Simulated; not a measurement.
**EuZnSi: single-point calculation**

The run: single-point calculation of EuZnSi (6 atoms in the cell). Method and program: DFT PBEsol, scalar-relativistic, plane waves, PAW, spin-polarised.

The structure derives from an entry of the Crystallography Open Database. Figures and captions count atoms from 1; the log counts them from 0 in places.

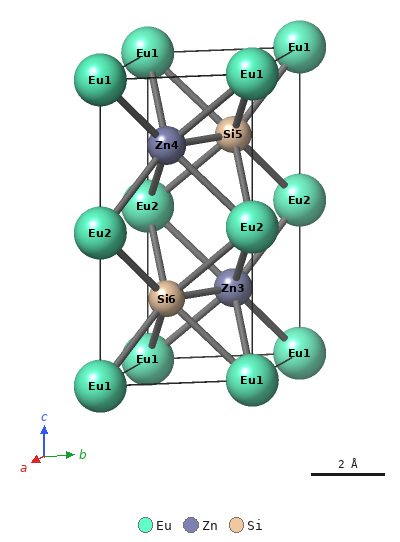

*The structure as given in the input (ball-and-stick view of the cell of the calculation, seen slightly off an axis; atoms are numbered from 1 in the order of the input). An atom can appear more than once, as a periodic image.*

## Input file
```yaml
crystal:
  lattice:
    - [4.31629187, 0.0, 0.0]
    - [-2.15814593, 3.73801841, 0.0]
    - [0.0, 0.0, 8.64462472]
  atoms:
    - { symbol: Eu, position: [0.0, 0.0, 0.0], spin: 7.0 }
    - { symbol: Eu, position: [0.0, 0.0, 0.5], spin: 7.0 }
    - { symbol: Zn, position: [0.3333333333, 0.6666666667, 0.25] }
    - { symbol: Zn, position: [0.6666666667, 0.3333333333, 0.75] }
    - { symbol: Si, position: [0.3333333333, 0.6666666667, 0.75] }
    - { symbol: Si, position: [0.6666666667, 0.3333333333, 0.25] }
basis:
  ecutwfc: 420
kpoints:
  mp_grid: { grid: [6, 6, 2] }
hamiltonian:
  xc: pbesol
scf:
  occupations: { method: gaussian, width: 0.1 }
  lower_state_search: "off"
output:
  forces: true
  stress: true
  eigenvalues: true
  populations: true
  hubbard: { sites: [{ species: Eu, l: f }] }
magnetization:
  spin_polarized: true
```

Machine: 8 threads of Arm Neoverse V2, 24 GiB of memory available, shared host.

Launched with:
```bash
dft run input.yaml --threads 8 --pin off --max-ram 14336MiB --backend cpu --events-out ev --progress --plain --runs-dir out
```

## Output
```
Eu: projections on atomic orbitals take those of the free atom [Kr 4d10] 4f7 5s2 5p6 5d0 6s2, of charge +0.00 (hamiltonian.pseudopotentials.projection_atoms); the dataset's partial waves leave at most 1.0e-3 of an orbital's norm unspanned inside its sphere
Engine: dft, aarch64-unknown-linux-gnu
Pseudopotentials: kind: paw
Pseudopotential: Eu, paw, valence charge 17, recommended cutoff 420 eV (normal), Eu.paw
Pseudopotential: Zn, paw, valence charge 12, recommended cutoff 420 eV (normal), Zn.paw
Pseudopotential: Si, paw, valence charge 4, recommended cutoff 420 eV (normal), Si.paw
Functional definition: PBEsol
  exchange = pbesol_x
  correlation = pbesol_c
Crystal: 6 atoms, lattice volume = 139.476 Å³
Basis set: ecut = 420 eV, 2735 PW (Γ), exchange–correlation on 60×60×120 points (8 copies of the dense FFT grid, shifted against one another)
Bands: 48, of which v1, the nominal top of the filled ones, is band 33 counted from 1 (32 counted from 0)
Symmetry: 24 space group operations
Space group: P63/mmc (ITA 194), of the structure as read, at distance tolerance 5.2e-5 Å
Magnetic group: BNS 194.263 (UNI 1493), of the structure as read, at distance tolerance 5.2e-5 Å
k-points: 14 of 72
Non-local potential: Eu, projectors of the file, l = 0: 3, l = 1: 2, l = 2: 2, l = 3: 3
Non-local potential: Zn, projectors of the file, l = 0: 2, l = 1: 2, l = 2: 3, l = 3: 1
Non-local potential: Si, projectors of the file, l = 0: 2, l = 1: 2, l = 2: 2
PAW form: soft (Blöchl's): semilocal exchange-correlation on the pseudo side does not see the compensation charge
PAW frozen core: Eu, regenerated for the run's functional, and the local potential with it (the file was generated under x = pbe(κ = 0.804, μ = 0.2195149727645171), c = pbe(β = 0.06672455060314922))
PAW frozen core: Zn, regenerated for the run's functional, and the local potential with it (the file was generated under x = pbe(κ = 0.804, μ = 0.2195149727645171), c = pbe(β = 0.06672455060314922))
PAW frozen core: Si, regenerated for the run's functional, and the local potential with it (the file was generated under x = pbe(κ = 0.804, μ = 0.2195149727645171), c = pbe(β = 0.06672455060314922))
PAW one-centre angular grid: Eu, 590 points (default); XC on 64 Gauss nodes
PAW one-centre angular grid: Zn, 590 points (default); XC on 64 Gauss nodes
PAW one-centre angular grid: Si, 110 points (default); XC on 64 Gauss nodes
Initial density: superposition of atomic densities (chi_scale 0.1, normalization cell)
Starting moments: Σ|m| = 14 μB on 2 of 6 sites
Initial wavefunctions: pseudopotential atomic-orbital guess
Functional: x = pbesol(κ = 0.804, μ = 0.12345679012345678), c = pbesol(β = 0.046)
SCF iter   1: F=—  HF=-25133.660255 eV  |F-HF|=—  |Δ(HF+E_count)|=         —  Δρ=2.44e-1 (↑2.44e-1 ↓1.84e-1)  dr2=8.94e0  dr2_m=5.78e1  M=14.322 μB ∫|m|=14.747 μB  β_m=1.00  ethr=3.10e-3  ⟨swp⟩=6.7  Hψ=5806  notcnv=0
preconditioner: auto → Kerker (q_TF=auto, 2.408 Å⁻¹)  [metal: Δε(μ)=0.092 eV  Ē_g=8.799 eV  σ=0.100 eV  W_gap=0.44  n_scr=36 (ndim 8)  ℏωp=24.8 eV  f_vac=0.000  D(μ)=2.31/eV (n_scr^D=10)]
spin=Collinear: Kerker preconditioning applied to the charge; magnetization (m = ρ↑ − ρ↓) channel mixes plain (no charge-response kernel on spin).
SCF iter   2: F=—  HF=-25119.989526 eV  |F-HF|=—  |Δ(HF+E_count)|=    1.37e1  Δρ=2.40e-2 (↑2.40e-2 ↓2.11e-2)  dr2=1.08e0  dr2_m=4.83e-1  M=14.016 μB ∫|m|=14.349 μB  β_m=1.00  ethr=3.10e-3  ⟨swp⟩=3.9  Hψ=3669  notcnv=0  defer=90
SCF iter   3: F=—  HF=-25127.141071 eV  |F-HF|=—  |Δ(HF+E_count)|=    7.15e0  Δρ=1.61e-2 (↑1.61e-2 ↓8.70e-3)  dr2=9.25e-1  dr2_m=4.06e-2  M=14.047 μB ∫|m|=14.384 μB  β_m=1.00  ethr=1.64e-3  ⟨swp⟩=2.1  Hψ=2254  notcnv=0  defer=92
SCF iter   4: F=—  HF=-25131.672688 eV  |F-HF|=—  |Δ(HF+E_count)|=    4.53e0  Δρ=6.56e-2 (↑6.56e-2 ↓4.06e-3)  dr2=5.11e0  dr2_m=1.47e0  M=13.416 μB ∫|m|=13.621 μB  β_m=0.30  ethr=1.40e-3  ⟨swp⟩=3.9  Hψ=3596  notcnv=0  defer=96
SCF iter   5: F=—  HF=-25134.123027 eV  |F-HF|=—  |Δ(HF+E_count)|=    2.45e0  Δρ=4.78e-3 (↑2.82e-3 ↓4.78e-3)  dr2=3.72e-2  dr2_m=5.63e-3  M=13.950 μB ∫|m|=14.226 μB  β_m=1.00  ethr=1.40e-3  ⟨swp⟩=2.9  Hψ=2504  notcnv=0  defer=95
SCF iter   6: F=—  HF=-25135.446704 eV  |F-HF|=—  |Δ(HF+E_count)|=    1.32e0  Δρ=1.03e-2 (↑1.03e-2 ↓2.04e-3)  dr2=1.41e-1  dr2_m=3.46e-2  M=14.044 μB ∫|m|=14.359 μB  β_m=1.00  ethr=5.64e-5  ⟨swp⟩=2.0  Hψ=2499  notcnv=0  defer=95
SCF iter   7: F=—  HF=-25136.176932 eV  |F-HF|=—  |Δ(HF+E_count)|=   7.30e-1  Δρ=8.92e-3 (↑8.92e-3 ↓2.05e-3)  dr2=1.34e-1  dr2_m=1.82e-2  M=14.031 μB ∫|m|=14.339 μB  β_m=1.00  ethr=5.64e-5  ⟨swp⟩=3.0  Hψ=2487  notcnv=0  defer=95
SCF iter   8: F=—  HF=-25136.488196 eV  |F-HF|=—  |Δ(HF+E_count)|=   3.11e-1  Δρ=4.75e-3 (↑4.75e-3 ↓1.55e-3)  dr2=4.01e-2  dr2_m=5.18e-3  M=14.007 μB ∫|m|=14.302 μB  β_m=1.00  ethr=5.64e-5  ⟨swp⟩=2.4  Hψ=2159  notcnv=0  defer=96
SCF iter   9: F=—  HF=-25136.612314 eV  |F-HF|=—  |Δ(HF+E_count)|=   1.24e-1  Δρ=3.31e-3 (↑3.31e-3 ↓7.26e-4)  dr2=9.52e-3  dr2_m=4.90e-3  M=13.971 μB ∫|m|=14.251 μB  β_m=0.30  ethr=5.64e-5  ⟨swp⟩=2.4  Hψ=2240  notcnv=0  defer=96
Mixer restart at iter 9: flushing history
spin-set hold released at iteration 9 (site moments contracting): the magnetisation degrees of freedom join the quasi-Newton model from the next iteration; the mixer history was flushed
SCF iter  10: F=—  HF=-25136.664666 eV  |F-HF|=—  |Δ(HF+E_count)|=   5.24e-2  Δρ=4.47e-3 (↑4.47e-3 ↓7.94e-4)  dr2=3.23e-2  dr2_m=5.04e-3  M=14.016 μB ∫|m|=14.313 μB  β_m=0.65  ethr=1.44e-5  ⟨swp⟩=2.4  Hψ=2272  notcnv=0  defer=96
SCF iter  11: F=—  HF=-25136.735187 eV  |F-HF|=—  |Δ(HF+E_count)|=   7.05e-2  Δρ=1.85e-2 (↑1.85e-2 ↓6.24e-4)  dr2=4.14e-1  dr2_m=1.16e-1  M=13.906 μB ∫|m|=14.150 μB  β_m=0.23  ethr=1.44e-5  ⟨swp⟩=2.8  Hψ=2693  notcnv=0  defer=95  recentre
SCF iter  12: F=—  HF=-25136.697418 eV  |F-HF|=—  |Δ(HF+E_count)|=   3.78e-2  Δρ=1.33e-3 (↑1.33e-3 ↓5.21e-4)  dr2=9.39e-4  dr2_m=1.07e-3  M=13.989 μB ∫|m|=14.275 μB  β_m=0.45  ethr=1.44e-5  ⟨swp⟩=2.5  Hψ=2761  notcnv=0  defer=95
SCF iter  13: F=—  HF=-25136.713813 eV  |F-HF|=—  |Δ(HF+E_count)|=   1.64e-2  Δρ=1.21e-3 (↑1.21e-3 ↓1.60e-4)  dr2=1.41e-3  dr2_m=5.87e-4  M=13.994 μB ∫|m|=14.282 μB  β_m=0.72  ethr=1.42e-6  ⟨swp⟩=2.0  Hψ=2473  notcnv=0  defer=95
SCF iter  14: F=—  HF=-25136.713766 eV  |F-HF|=—  |Δ(HF+E_count)|=   4.67e-5  Δρ=4.09e-4 (↑4.09e-4 ↓1.80e-5)  dr2=2.09e-4  dr2_m=5.48e-5  M=13.998 μB ∫|m|=14.290 μB  β_m=0.86  ethr=1.42e-6  ⟨swp⟩=1.0  Hψ=1263  notcnv=0  defer=95
SCF iter  15: F=—  HF=-25136.713754 eV  |F-HF|=—  |Δ(HF+E_count)|=   1.25e-5  Δρ=9.75e-5 (↑9.75e-5 ↓8.18e-6)  dr2=1.48e-5  dr2_m=2.73e-6  M=14.000 μB ∫|m|=14.294 μB  β_m=0.76  ethr=3.17e-7  ⟨swp⟩=1.0  Hψ=1249  notcnv=0  defer=95
SCF iter  16: F=—  HF=-25136.713755 eV  |F-HF|=—  |Δ(HF+E_count)|=   6.72e-7  Δρ=7.52e-6 (↑5.69e-6 ↓7.52e-6)  dr2=1.41e-7  dr2_m=1.49e-8  M=14.001 μB ∫|m|=14.295 μB  β_m=0.66  ethr=2.24e-8  ⟨swp⟩=1.1  Hψ=1292  notcnv=0  defer=95
iter 17 met the thresholds in force, and the SCF goes on: an eigenvalue changes by 0.76 meV, over its tolerance of 0.50 meV (output.eigenvalues, Limitations)
SCF iter  17: F=-25136.713755 eV  HF=-25136.713755 eV  |F-HF|=3.42e-8  |Δ(HF+E_count)|=   3.51e-8  Δρ=6.51e-6 (↑6.51e-6 ↓3.40e-6)  dr2=6.43e-8  dr2_m=1.45e-8  M=14.001 μB ∫|m|=14.295 μB  β_m=0.73  ethr=1.52e-10  ⟨swp⟩=14.0  Hψ=7055  notcnv=0
iter 18 met the thresholds in force, and the SCF goes on: an eigenvalue changes by 1.06 meV, over its tolerance of 0.50 meV (output.eigenvalues, Limitations)
SCF iter  18: F=-25136.713755 eV  HF=-25136.713755 eV  |F-HF|=5.58e-8  |Δ(HF+E_count)|=   3.12e-8  Δρ=6.39e-6 (↑6.39e-6 ↓1.40e-6)  dr2=5.58e-8  dr2_m=1.27e-8  M=14.001 μB ∫|m|=14.295 μB  β_m=1.00  ethr=9.75e-11  ⟨swp⟩=2.5  Hψ=4257  notcnv=0
Mixer restart at iter 18: flushing history
SCF iter  19: F=-25136.713745 eV  HF=-25136.713755 eV  |F-HF|=9.94e-6  |Δ(HF+E_count)|=   7.07e-7  Δρ=8.07e-5 (↑8.07e-5 ↓3.24e-6)  dr2=9.24e-6  dr2_m=1.99e-6  M=14.001 μB ∫|m|=14.295 μB  β_m=1.00  ethr=8.45e-11  ⟨swp⟩=2.3  Hψ=2220  notcnv=0  κ⁻¹=1.0e0(r=1)
SCF iter  20: F=-25136.713755 eV  HF=-25136.713755 eV  |F-HF|=8.04e-10  |Δ(HF+E_count)|=   7.06e-7  Δρ=1.30e-6 (↑1.30e-6 ↓5.18e-7)  dr2=1.78e-9  dr2_m=5.93e-10  M=14.001 μB ∫|m|=14.295 μB  ethr=8.45e-11  ⟨swp⟩=3.0  Hψ=5071  notcnv=0
SCF 1 converged in 20 iterations: F = -25136.713755 eV  dr2 = 1.78e-9
  greatest PAW one-centre occupation: 1.000 electrons in one spin orbital (limit 2), on the Eu atom at site 1 (counted from 0), in its partial waves of l = 0
```

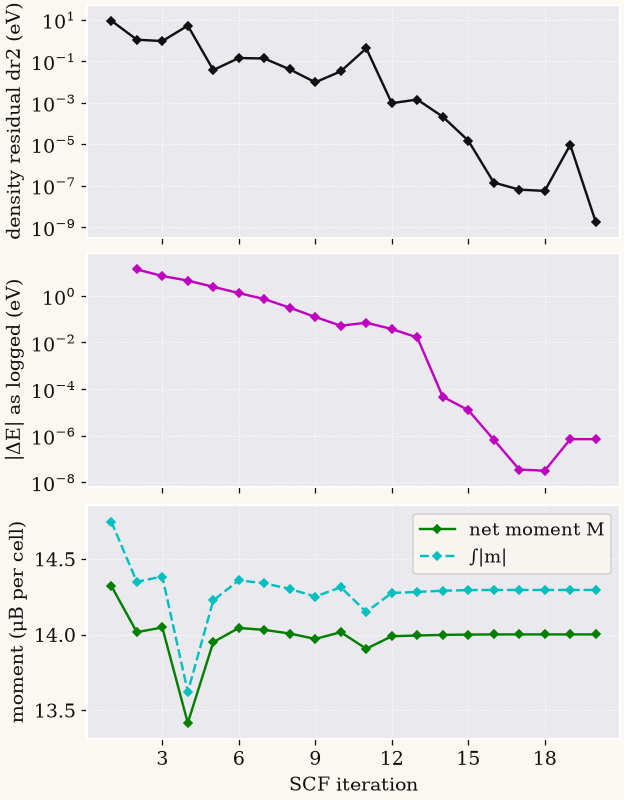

*Convergence of the self-consistent field: density residual dr2, size of the energy change and magnetic moment against the SCF iteration.*

The residual falls unevenly and jumps up by a factor of two or more 5 times on the way down. The net moment goes from 14.3 to 14.0 μB per cell.

```
SCF converged after 20 iterations
an eigenvalue changed by more than its tolerance at an iteration that met the thresholds in force, so the SCF went on 2 times, its first undamped step at iteration 18: the last check found none over its tolerance
Magnetization: 14.0011 μB (40.0006 up, 25.9994 down)
Absolute magnetization: 14.3010 μB (∫|ρ↑−ρ↓|, with the PAW one-centre terms)
Spin contamination: 0.0919 ħ² per cell (⟨S²⟩ above its minimum at these occupations)
Per-site moments (μB) at R_I (Å): [(6.759037185589987, 1.3606699516714342), (6.759037185589993, 1.3606699516714342), (0.013189363234006986, 1.0279550626906329), (0.013189363234006962, 1.0279550626906329), (-0.04885868847390472, 1.0279550626906329), (-0.04885868847390458, 1.0279550626906329)]
Free energy (F): -25136.713755 eV
Harris-Foulkes:  -25136.713755 eV  (|F-HF|=8.04e-10)
Internal energy: -25136.689744 eV  (E = F + TS)
E sigma→0 (E₀):  -25136.701749 eV
Entropy (-TS):   -0.024011 eV (-4.002 meV/atom)
Fermi energy:    9.431432 eV
--- Per-component energies (eV) ---
  E_band       = 32.140866
  E_kinetic    = 1047.788089
  E_local      = -7721.142875  (includes V_loc(G=0)·N_el)
  E_nonlocal   = 2208.148867
  E_hartree    = 3161.410374
  E_xc         = -735.973868
  E_vxc        = -607.541896  (∫ρ·V_xc dr)
  E_paw        = -17136.783943  (= ΣΔE_a)
  E_vpaw       = -1217.933380  (= ΣTr[D̂ρ^β])
  E_aug_tail   = -0.000707  (compensation charges beyond the density's cutoff)
  E_ewald      = -5962.967173
  E_core_change = 2.831493  (= ΣΔE_core)
  E_smearing   = -0.024011  (= −TS)
  E_closure    = -0.000000  (closes the sum)
  Σ components = -25136.713755   (vs F -25136.713755, Δ=0.00e0)
--- Forces (eV/Å), atoms counted from 1 ---
  atom   1  Eu     0.00000000     0.00000000    -0.00000000
  atom   2  Eu     0.00000000    -0.00000000     0.00000000
  atom   3  Zn     0.00000000     0.00000000     0.00000000
  atom   4  Zn    -0.00000000     0.00000000    -0.00000000
  atom   5  Si    -0.00000000     0.00000000     0.00000000
  atom   6  Si    -0.00000000    -0.00000000    -0.00000000
  max |Σ_I F_I| component: 3.70e-17 eV/Å
--- Stress (GPa, compression-positive) ---
       -5.985422      -0.000000      -0.000000
        0.000000      -5.985422       0.000000
       -0.000000       0.000000      -5.179745
  P = ⅓ Tr σ = -5.7169 GPa (-57.169 kbar)
--- Band table (eV; the first three rows and the last of 28) ---
  k-point 0 ↑: bands = ["-31.7445", "-31.7415", "-10.5840", "-10.4602", "-10.4052", "-10.4052", "-10.3950", "-10.3950", "0.2147", "0.9688", "2.0981", "2.0981", "2.1256", "2.1256", "2.2480", "2.2480", "2.2811", "2.2811", "2.2889", "2.5678", "5.4119", "8.5941", "8.7529", "8.7529", "8.8340", "8.8340", "8.9377", "9.0627", "9.0816", "9.0816", "9.0984", "9.1366", "9.1366", "9.1664", "9.1664", "9.2043", "9.2048", "9.4538", "9.7119", "10.3354", "10.3354", "10.5801", "10.5801", "10.9173", "11.1533", "11.3792", "11.3792", "13.0361"]
  k-point 1 ↑: bands = ["-31.7430", "-31.7430", "-10.5228", "-10.5228", "-10.4001", "-10.4001", "-10.4001", "-10.4001", "0.5719", "0.5719", "2.1119", "2.1119", "2.1119", "2.1119", "2.2644", "2.2644", "2.2644", "2.2644", "2.3710", "2.3710", "6.7420", "6.7420", "8.8122", "8.8122", "8.8122", "8.8122", "8.9960", "8.9960", "9.1148", "9.1148", "9.1148", "9.1148", "9.1187", "9.1187", "9.2046", "9.2046", "9.5007", "9.5007", "9.5007", "9.5007", "10.9193", "10.9193", "11.2797", "11.2797", "11.2797", "11.2797", "11.7779", "11.7779"]
  k-point 2 ↑: bands = ["-31.7431", "-31.7402", "-10.5738", "-10.4551", "-10.4434", "-10.4297", "-10.4137", "-10.4034", "0.4993", "1.0730", "2.1176", "2.1190", "2.1304", "2.1523", "2.2470", "2.2498", "2.2555", "2.2777", "2.3197", "2.6058", "5.8346", "7.2009", "7.6685", "8.5029", "8.5573", "8.5672", "9.0376", "9.0609", "9.0972", "9.1229", "9.1313", "9.1446", "9.1495", "9.1580", "9.1638", "9.1813", "9.2658", "9.2890", "9.4042", "9.5284", "9.6032", "10.6296", "10.8709", "11.7612", "11.9285", "12.1436", "12.7816", "12.8853"]
  k-point 13 ↓: bands = ["-28.7128", "-28.7128", "-8.2564", "-8.2564", "-8.2561", "-8.2561", "-8.2345", "-8.2345", "1.5620", "1.5620", "2.2119", "2.2119", "2.2208", "2.2208", "2.2458", "2.2458", "2.2693", "2.2693", "3.2842", "3.2842", "4.5868", "4.5868", "6.5930", "6.5930", "8.6956", "8.6956", "9.9093", "9.9093", "13.0522", "13.0522", "13.1508", "13.1508", "13.4172", "13.4172", "13.5977", "13.5977", "13.6881", "13.6881", "13.7430", "13.7430", "13.8132", "13.8132", "14.2937", "14.2937", "14.3749", "14.3749", "14.3862", "14.3862"]
--- Löwdin populations: 6 sites ---
  site symbol       q [e]    m [muB]
     0     Eu     17.1407     7.0805
     1     Eu     17.1407     7.0805
     2     Zn     10.7258     0.0011
     3     Zn     10.7258     0.0011
     4     Si      4.8911    -0.1219
     5     Si      4.8911    -0.1219
  spilling = 0.007347 (of n_electrons = 66.000000)
--- Occupation matrices: 2 shells (Löwdin-built; ε = 2.00e-2, provisional) ---
  Eu0 f_4F: site group D3d (-3m)
  Eu0 f_4F up     Tr n = 6.7606  λ = 0.952 0.952 0.953 0.959 0.980 0.980 0.983  [4× z3 0.25 A2u(0.50) | 3× x(x2-3y2) 0.33 Eu(0.67)]
  Eu0 f_4F dn     Tr n = 0.0273  λ = 0.001 0.002 0.004 0.004 0.005 0.006 0.006  [7× z3 0.14 Eu(0.57)]
  Eu1 f_4F: site group D3d (-3m)
  Eu1 f_4F up     Tr n = 6.7606  λ = 0.952 0.952 0.953 0.959 0.980 0.980 0.983  [4× z3 0.25 A2u(0.50) | 3× x(x2-3y2) 0.33 Eu(0.67)]
  Eu1 f_4F dn     Tr n = 0.0273  λ = 0.001 0.002 0.004 0.004 0.005 0.006 0.006  [7× z3 0.14 Eu(0.57)]
  Tr n, λ and their labels are of the run-group-symmetrised matrices; stabiliser: 24 of 48 elements of G0×{1,Θ} (closed), max defect 4.7e-15 at τ = 4.2e-3
```

## File populations.tsv
```
# site	symbol	l	j	q_up	q_dn
# orbitals = lowdin
# n_electrons = 66.000000
# spilling = 0.007347
# projection_atom_Eu: [Kr 4d10] 4f7 5s2 5p6 5d0 6s2
0	Eu	0_5S	-	0.979278	0.982740
0	Eu	0_6S	-	0.271217	0.239033
0	Eu	1_5P	-	2.994038	2.990930
0	Eu	2_5D	-	1.105434	0.790109
0	Eu	3_4F	-	6.760613	0.027300
1	Eu	0_5S	-	0.979278	0.982740
1	Eu	0_6S	-	0.271217	0.239033
1	Eu	1_5P	-	2.994038	2.990930
1	Eu	2_5D	-	1.105434	0.790109
1	Eu	3_4F	-	6.760613	0.027300
2	Zn	0_4S	-	0.397504	0.396097
2	Zn	2_3D	-	4.965904	4.966257
3	Zn	0_4S	-	0.397504	0.396097
3	Zn	2_3D	-	4.965904	4.966257
4	Si	0_3S	-	0.685424	0.700116
4	Si	1_3P	-	1.699177	1.806386
5	Si	0_3S	-	0.685424	0.700116
5	Si	1_3P	-	1.699177	1.806386
```

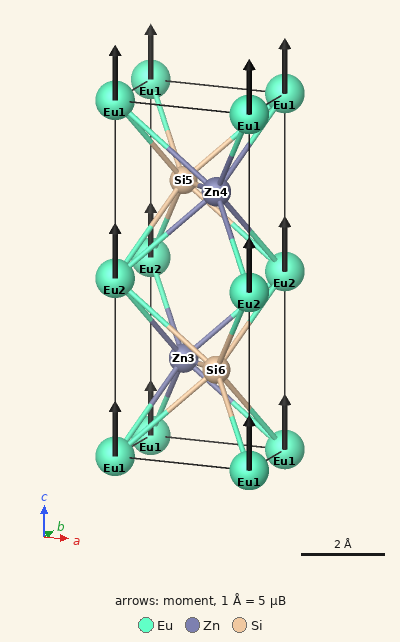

*Magnetic moments of the sites as black arrows (ball-and-stick view of the cell of the calculation, seen slightly off an axis; atoms are numbered from 1 in the order of the input); small moments hardly show. The run is collinear, so the axis drawn is arbitrary.*

Site moments: Eu1, Eu2 (6.76 μB). They are counted near the atoms and needn't add up to the moment of the cell.

## Summary

- outcome: converged
- space group (tolerance 0.01 Å): P6₃/mmc (194)
- electrons treated: 66
- free energy: −25136.7138 eV
- Fermi energy: 9.431 eV
- gap on the k-point mesh: none (metallic)
- net moment of the cell: 14.00 μB
- integrated absolute moment: 14.30 μB
- pressure: −5.72 GPa
- largest force (length of the vector): under 0.001 eV/Å
- wall time: 4.3 s (CPU time 27 s)
- peak memory: 0.77 GiB

## Remarks

The electronic state found may not be the lowest one. The cell is under a tension of 5.7 GPa at this level, so it is not at its equilibrium volume.
